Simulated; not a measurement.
# ε₂ of selenium by PBEsol, LDA and r²SCAN

Selenium (Se) in the trigonal space group P3₁21, a = 4.366 Å and c = 4.954 Å. The same cell was run with PBEsol, LDA and r²SCAN on 9 × 9 × 7 k-points with the bands interpolated in between, for independent particles. The plot shows ε₂ for a field across the optic axis.

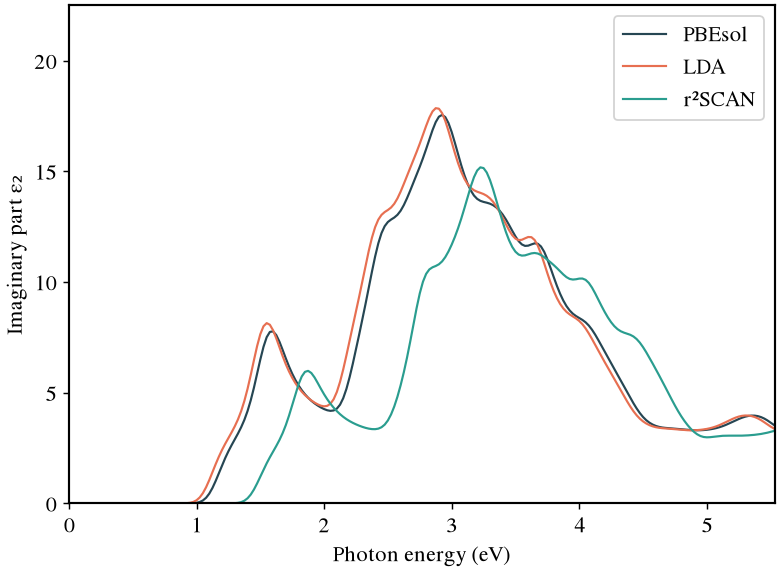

| functional | smallest vertical gap (eV) | ε∞, field across the optic axis | one peak of ε₂ (eV) |
| --- | --- | --- | --- |
| PBEsol | 1.16 | 11.11 | 2.9 |
| LDA | 1.11 | 11.49 | 2.9 |
| r²SCAN | 1.48 | 9.06 | 3.2 |

r²SCAN opens the widest vertical gap, 1.48 eV, 0.37 eV more than LDA, and has the lowest ε∞. Local fields are left out. All of these functionals as a rule give too small a gap.

Unless a measurement is named, the values are calculated.

Measured cost of the runs behind these results (SCF, optical response and bands, Se, 3 atoms, k-mesh 6×6×5, dense mesh 9×9×7), all on 4 threads of Intel Xeon 6975P-C (Granite Rapids), shared host:

| level | cutoff | wall time |
| --- | --- | --- |
| PBEsol | 420 eV | 40 s |
| LDA | 420 eV | 36 s |
| r2SCAN | 500 eV | 56 s |
